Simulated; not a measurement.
# Optical absorption of ZnS by PBE, r²SCAN and LDA

Wurtzite-2H (ZnS), hexagonal, space group P6₃mc (No. 186), with a = 3.811 Å and c = 6.234 Å. The same cell was run with PBE, r²SCAN and LDA on 9 × 9 × 4 k-points, for independent particles. The plot shows ε₂ for a field across the optic axis.

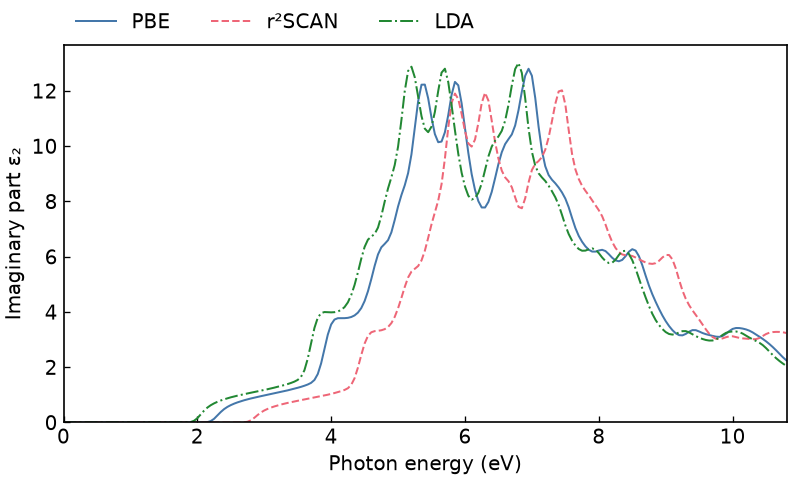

```
functional  smallest vertical gap (eV)  ε∞, field across the optic axis  one peak of ε₂ (eV)
       PBE                        2.25                             6.23                  7.0
    r²SCAN                        2.82                             5.59                  7.4
       LDA                        1.99                             6.61                  6.8
```

r²SCAN opens the widest vertical gap, 2.82 eV, 0.83 eV more than LDA, and has the lowest ε∞. Moved up by 0.65 eV, the curve of LDA stays within 11 % of the tallest peak from that of r²SCAN. Small bumps can be left over from the k-mesh. The attraction between electron and hole is left out; it would move strength to lower energies. Local fields are left out. All of these functionals as a rule give too small a gap.

Unless a measurement is named, the values are calculated.

Measured cost of the runs behind these results (SCF and optical response, ZnS, 4 atoms, k-mesh 7×7×4, dense mesh 9×9×4), all on 4 threads of Arm Neoverse V1, shared host:

| level | cutoff | wall time |
| --- | --- | --- |
| PBE | 420 eV | 79 s |
| LDA | 420 eV | 79 s |
| r2SCAN | 500 eV | 1.7 min |
